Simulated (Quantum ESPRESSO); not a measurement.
# Which axis? Three views of Zr₅Sb₃

Zr₅Sb₃ (space group P6₃/mcm, No. 193), a = 8.503 Å and c = 5.778 Å. Cell and atoms were relaxed with PBE in Quantum ESPRESSO.

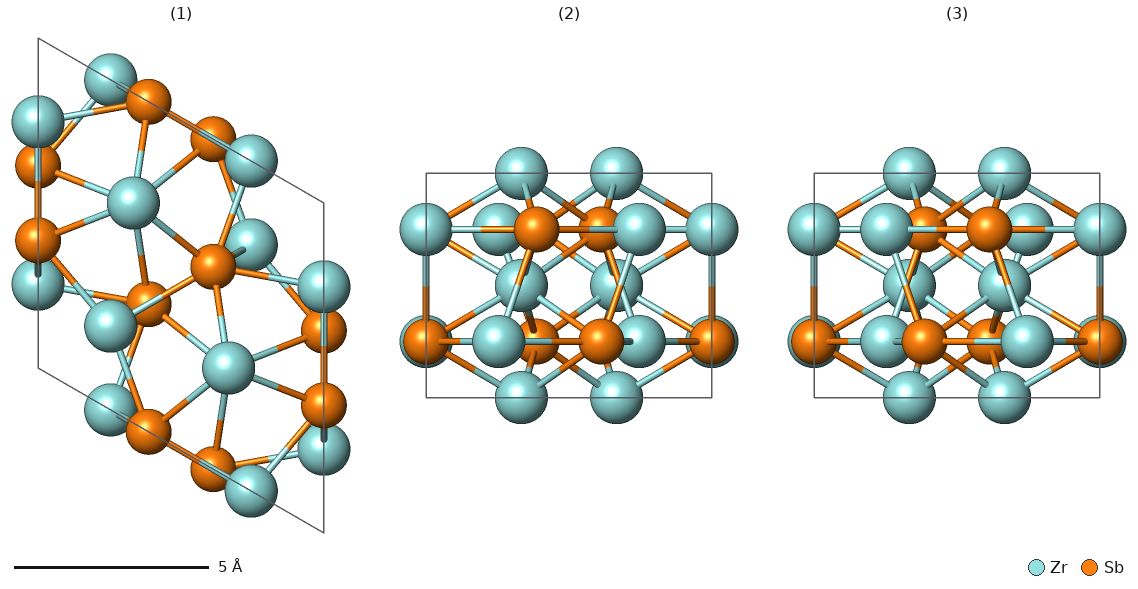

**Which panel looks down c?** Panel (1). Down c the outline of a hexagonal cell is a rhombus with angles of 60° and 120°, 8.50 Å on a side. The other two show rectangles of 7.36 by 5.78 Å, since a and b make an angle of 120° and so one of them is seen foreshortened.

Atoms that lie behind one another merge in such a view: the 26 balls drawn show at 18 places down a, 18 places down b and 22 places down c.

The run (Quantum ESPRESSO's pw.x, cell relaxation, PBE, Zr5Sb3, 16 atoms, k-mesh 3×3×4, cutoff 612.3 eV) took 28 min on 4 MPI ranks of Arm Neoverse V1, shared host.

[This study's Quantum ESPRESSO runs used version 7.5.]
